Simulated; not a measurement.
# NHS (singlet): trial inputs and their diagnosis at distance N1–S2 = 4.115 Å

2 inputs are run for NHS (singlet) as typed; the log has to tell whether the result can be used and what must change.

Computed with an electronic-structure code, Gaussian basis. Level: the settings change from run to run.

### Step 1. What is computed

The geometry derives from a PBE0/def2-TZVP stationary point (not a proven minimum). One bond is set to the value named and the two fragments are kept rigid.

3 atoms, charge 0, spin multiplicity 1.

Atoms are counted from 1 here; the program's logs count them from 0.

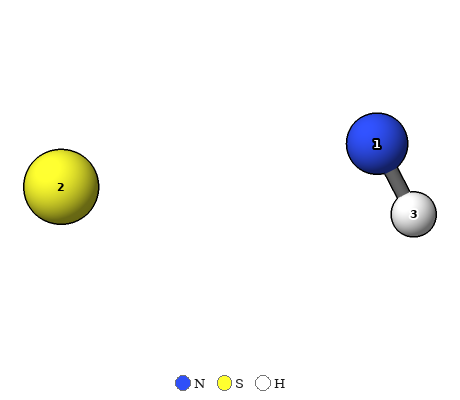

The structure; nitrogen blue, sulfur yellow, hydrogen white; atoms are numbered from 1 in the order of the file.

### Step 2. Try 1

The input, in.yaml:

```yaml
crystal:
  periodic: [false, false, false]
  atoms:
    - {symbol: N, position_ang: [0.000000, -0.448988, 1.217141]}
    - {symbol: S, position_ang: [0.000000, -0.030474, -2.876522]}
    - {symbol: H, position_ang: [0.000000, 0.479461, 1.659381]}
basis:
  gaussian: {orbitals: cc-pVDZ}
magnetization: {spin_polarized: false}
correlation: {method: ccsd_t, electrons: valence}
accuracy: high
nroots: 3
```

Started as:

```
$ dft run in.yaml --threads 1 --pin off --events-out ev --progress --plain --max-ram 2393MiB
```

The program printed:

```text
Error: YAML parse error: error: line 12 column 1: unknown field `nroots`, expected one of crystal, accuracy, basis, kpoints, hamiltonian, magnetization, projection, total_charge, correlation, batch, efield, external_charges, scf, relax, neb, saddle, md, ramp, phonons, dielectric, real_time, elastic, magnetic_configurations, gw, evaluate, workflow, output, checkpoint, execution
  --> <input>:12:1
   |
10 | correlation: {method: ccsd_t, electrons: valence}
11 | accuracy: high
12 | nroots: 3
   | ^ unknown field `nroots`, expected one of crystal, accuracy, basis, kpoints, hamiltonian, magnetization, projection, total_charge, correlation, batch, efield, external_charges, scf, relax, neb, saddle, md, ramp, phonons, dielectric, real_time, elastic, magnetic_configurations, gw, evaluate, workflow, output, checkpoint, execution
```

It took 0.03 s on 1 thread of Arm Neoverse V2, shared host.

What is wrong: The run was refused. The input holds a key that the program doesn't read here. Cure: remove it or spell it as the reference does.

### Step 3. Try 2

The input, in.yaml:

```yaml
crystal:
  periodic: [false, false, false]
  atoms:
    - {symbol: N, position_ang: [0.000000, -0.448988, 1.217141]}
    - {symbol: S, position_ang: [0.000000, -0.030474, -2.876522]}
    - {symbol: H, position_ang: [0.000000, 0.479461, 1.659381]}
basis:
  gaussian: {orbitals: cc-pVDZ, point_charges: [{charge: -0.50, position_ang: [2.699, -0.356, -0.868]}]}
magnetization: {spin_polarized: false}
correlation: {method: mp2, frozen_orbitals: {"N": 0}}
```

Launched as before.

The program printed:

```text
Functional definition: HF
  name "HF"
  cite "Fock, Z. Phys. 61, 126 (1930) doi:10.1007/BF01340294"
  parent pbe
  exchange = exact_x
  correlation = 0
Error: "frozen_orbitals" has no count for S
```

It took 0.03 s on 1 thread of Arm Neoverse V2, shared host.

Diagnosis: The run was refused. The frozen-orbital counts are incomplete or too large. Fix: leave frozen_orbitals out, or give each element a count that its core has.

### Step 4. Summary

| try | level | ended | cause | time |
| --- | --- | --- | --- | --- |
| 1 | CCSD(T) on RHF/cc-pVDZ | refused | the input holds a key that the program doesn't read here | 0.03 s |
| 2 | MP2 on RHF/cc-pVDZ | refused | the frozen-orbital counts are incomplete or too large | 0.03 s |

2 refused.
